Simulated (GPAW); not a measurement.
# X-ray absorption near the Ti K edge of TiAs beside the emission into the same level

TiAs (space group P6₃/mmc, No. 194); a = 3.680 Å and c = 6.024 Å. The nearest neighbours of the Ti atom in question are six As at 2.60 Å and two Ti at 3.01 Å. The Ti K edge was computed with LDA in GPAW, from dipole transitions into the empty bands. The core level stays filled, so the final states are those of the ground state. Each line is drawn as a Gaussian of 0.94 eV full width that widens to 3.5 eV at 25 eV.

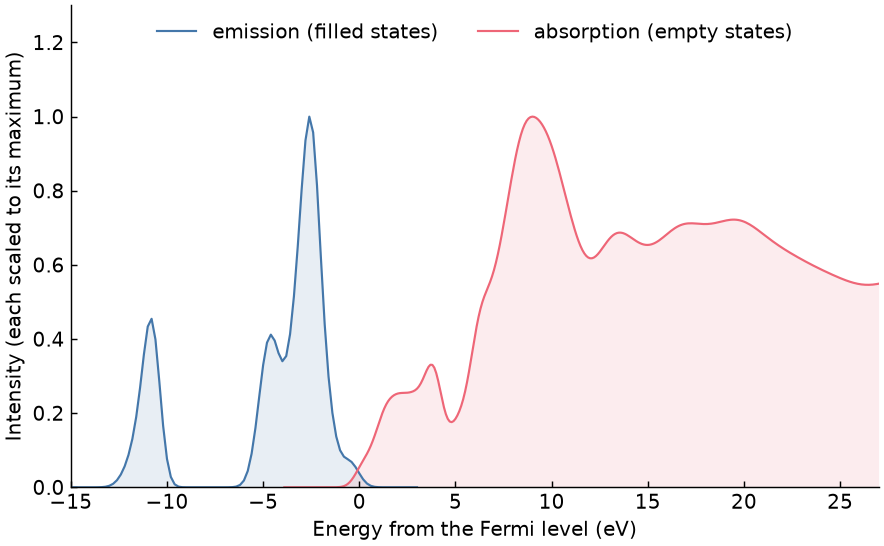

The emission is strongest 2.6 eV below the Fermi level, the absorption 9.0 eV above it. There is no gap on the mesh used, so the filled and empty parts meet. Both parts show the p character at the Ti atom: emission that of the filled bands, absorption that of the empty ones. Such bands belong to the neighbours as well. Quadrupole transitions into the 3d states, which add to the pre-edge, are left out. The missing core hole would change the absorption, in the first few eV most of all. The cell comes from a calculation, not from diffraction.

Run times and hardware (GPAW, LDA, TiAs, 4 atoms, cutoff 430 eV), all on 4 MPI ranks of Intel Xeon Platinum 8488C (Sapphire Rapids), shared host:

| run | k-mesh | spectrum's k-mesh | empty bands | wall time |
| --- | --- | --- | --- | --- |
| SCF | 8×8×4 | – | – | 17 s |
| core-level spectrum | 11×11×6 | 8×8×5 | 55 | 62 s |
